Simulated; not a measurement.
# Ta: 5 runs along one coordinate

System: Ta (P6₃/mmc, 2 atoms in the cell).
Method: Kohn-Sham DFT of a periodic cell, PBEsol, all-electron LAPW, scalar-relativistic, no spin polarisation.

The 5 runs differ only in the geometry, by a strain of the cell at fixed fractional positions. Against run 3, the strain is εxx = η and εyy = η. The structure derives from a Materials Project entry.

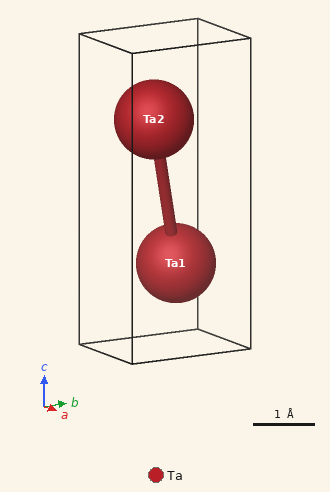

Figure 1. The structure of run 3 (ball-and-stick view of the cell of the calculation, seen slightly off an axis; atoms are numbered from 1 in the order of the input).

**Input of run 3**
```yaml
crystal:
  lattice:
    - [2.9003720726, 0.0, 0.0]
    - [-1.4501860363, 2.5117958953, 0.0]
    - [0.0, 0.0, 5.166274]
  atoms:
    - { symbol: Ta, position: [0.3333333333, 0.6666666667, 0.25] }
    - { symbol: Ta, position: [0.6666666667, 0.3333333333, 0.75] }
kpoints:
  mp_grid: { grid: [11, 11, 5] }
scf:
  occupations: { method: fermi_dirac, width: 0.05 }
hamiltonian:
  xc: pbesol
  pseudopotentials: { kind: all_electron, lapw: { basis_error: 0.001 } }
output:
  forces: true
  stress: true
  eigenvalues: true
```

Command:
```bash
dft run input.yaml --threads 1 --pin off --max-ram 3072MiB --backend cpu --events-out ev --progress --plain --runs-dir out
```

Run 4 differs from it as follows:
```diff
-    - [2.9003720726, 0.0, 0.0]
-    - [-1.4501860363, 2.5117958953, 0.0]
+    - [2.9583795141, 0.0, 0.0]
+    - [-1.479189757, 2.5620318132, 0.0]
```

**Results, with one run withheld**

```csv
run,strain parameter η (%),"free energy per atom, from the lowest run given (meV)",pressure (GPa)
1,−4.0000,37.32,10.42
2,−2.0000,0.00,0.64
3,0.0000,14.78,−7.33
4,2.0000,?,?
5,4.0000,163.37,−18.93
```

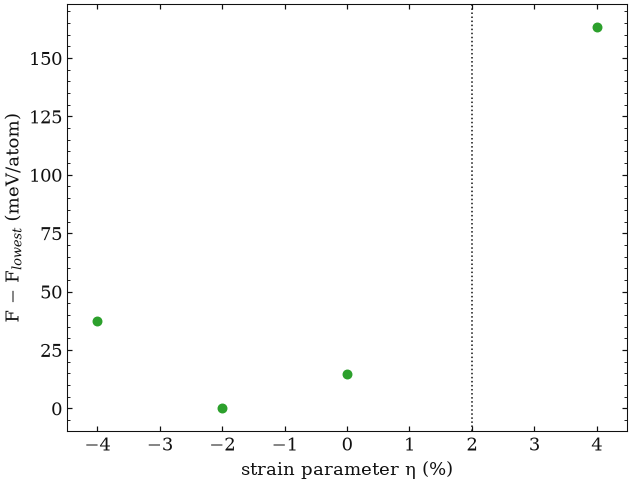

Figure 2. Free energy per atom of the runs given; the dotted line marks run 4.

Estimate the energy of run 4 from the others.

A quadratic polynomial in the coordinate, fitted to the 4 runs given, misses them by at most 2.71 meV per atom. With x = η + 0.5000, it reads F = 6.1477 + 10.472 x + 5.4537 x² (meV per atom). At run 4 it gives 66.41 meV per atom, and the run itself gives 72.01. The fit has its minimum at η = −1.4601 %. So low a polynomial doesn't follow these energies more closely.

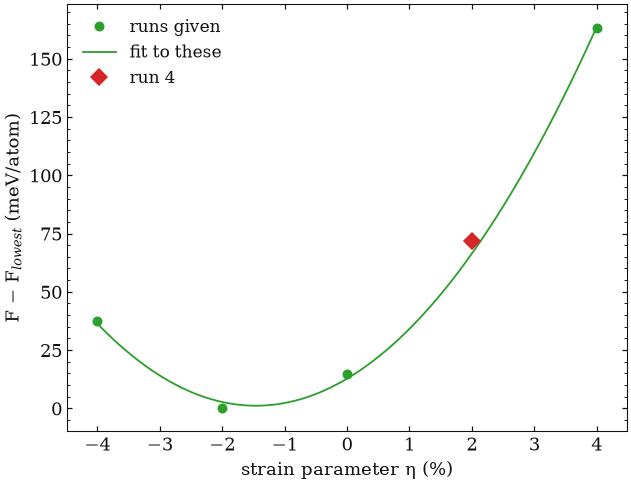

Figure 3. The fit and the withheld run.

**Output, shortened to warnings, some set-up lines, iterations and results (run 4)**
```
Basis set: ecut = 239.31011448560423 eV, 337 PW (Γ), exchange–correlation at level 2
Symmetry: 24 space group operations
k-points: 48 of 605
Initial density: superposition of atomic densities (chi_scale 0.1, normalization cell)
[...]
SCF iter   1: F=—  HF=-848886.383131 eV  |F-HF|=—  |Δ(HF+E_count)|=         —  Δρ=2.73e-2  dr2=2.04e-1  ethr=2.75e-4  ⟨swp⟩=2.7  Hψ=13364  notcnv=0
SCF iter   2: F=—  HF=-848886.083745 eV  |F-HF|=—  |Δ(HF+E_count)|=   2.99e-1  Δρ=1.49e-2  dr2=7.33e-2  ethr=2.75e-4  ⟨swp⟩=2.0  Hψ=6768  notcnv=0
SCF iter   3: F=—  HF=-848886.050605 eV  |F-HF|=—  |Δ(HF+E_count)|=   3.31e-2  Δρ=9.86e-3  dr2=3.53e-2  ethr=9.90e-5  ⟨swp⟩=2.0  Hψ=6414  notcnv=0
SCF iter   4: F=—  HF=-848886.038343 eV  |F-HF|=—  |Δ(HF+E_count)|=         —  Δρ=5.38e-3  dr2=1.20e-2  ethr=4.78e-5  ⟨swp⟩=2.0  Hψ=6383  notcnv=0
SCF iter   5: F=—  HF=-848886.037628 eV  |F-HF|=—  |Δ(HF+E_count)|=   7.14e-4  Δρ=1.29e-3  dr2=7.63e-4  ethr=1.03e-6  ⟨swp⟩=2.0  Hψ=10740  notcnv=0
SCF iter   6: F=—  HF=-848886.037669 eV  |F-HF|=—  |Δ(HF+E_count)|=   4.10e-5  Δρ=3.64e-4  dr2=5.46e-5  ethr=1.03e-6  ⟨swp⟩=2.0  Hψ=6416  notcnv=0
SCF iter   7: F=—  HF=-848886.037665 eV  |F-HF|=—  |Δ(HF+E_count)|=   4.08e-6  Δρ=9.44e-5  dr2=4.73e-6  ethr=7.37e-8  ⟨swp⟩=2.0  Hψ=6416  notcnv=0
SCF iter   8: F=—  HF=-848886.037664 eV  |F-HF|=—  |Δ(HF+E_count)|=   9.50e-7  Δρ=2.46e-5  dr2=2.53e-7  ethr=6.39e-9  ⟨swp⟩=2.0  Hψ=6416  notcnv=0
SCF iter   9: F=-848886.037664 eV  HF=-848886.037664 eV  |F-HF|=4.89e-9  |Δ(HF+E_count)|=   5.75e-8  Δρ=6.66e-6  dr2=1.50e-8  ethr=3.42e-10  ⟨swp⟩=2.0  Hψ=6416  notcnv=0
SCF 1 converged in 9 iterations: F = -848886.037664 eV  dr2 = 1.50e-8
SCF converged after 9 iterations
Free energy (F): -848886.037664 eV
Harris-Foulkes:  -848886.037664 eV  (|F-HF|=4.89e-9)
Internal energy: -848886.014766 eV  (E = F + TS)
E sigma→0 (E₀):  -848886.026215 eV
Entropy (-TS):   -0.022897 eV (-11.449 meV/atom)
Fermi energy:    22.887588 eV
--- Per-component energies (eV) ---
  E_band       = -3881.697890
  E_kinetic    = 947495.648182
  E_xc         = -16990.528663
  E_electrostatic = -1779391.134285  (all electrons and nuclei)
  E_smearing   = -0.022897  (= −TS)
  E_closure    = 0.000000  (closes the sum)
  E_atoms      = -848865.819012  (free atoms, spherical and without spin; not in F)
  Σ components = -848886.037664   (vs F -848886.037664, Δ=0.00e0)
  Basis errors (estimates in eV, not in F): energy 2.5e-4 per atom: plane waves 2.1e-4 (1.1e-4 summed), levels above the bands 3.8e-85, relativity 4.9e-8, radial functions 4.2e-5, core shells 4.9e-7; eigenvalues (radial functions only) 5.5e-7; not estimated: angular momenta, meshes, grids; target …
--- Forces (eV/Å), atoms counted from 1 ---
  atom   1  Ta    -0.00000000     0.00000000     0.00000000
  atom   2  Ta     0.00000000    -0.00000000     0.00000000
  max |Σ_I F_I| component: 9.25e-18 eV/Å
--- Stress (GPa, compression-positive) ---
      -15.762811       0.000000       0.000000
       -0.000000     -15.762811       0.000000
        0.000000       0.000000      -9.725873
  P = ⅓ Tr σ = -13.7505 GPa (-137.505 kbar)
```

Notes: Spin–orbit coupling is left out, which matters for Ta.

Time and hardware: 5 timed runs behind this (PBEsol single point; inputs of 2 atoms) took 21 to 26 s of wall time each (median 22 s), on one thread of Arm Neoverse V1. The hosts were shared with other jobs. The program was a development build.
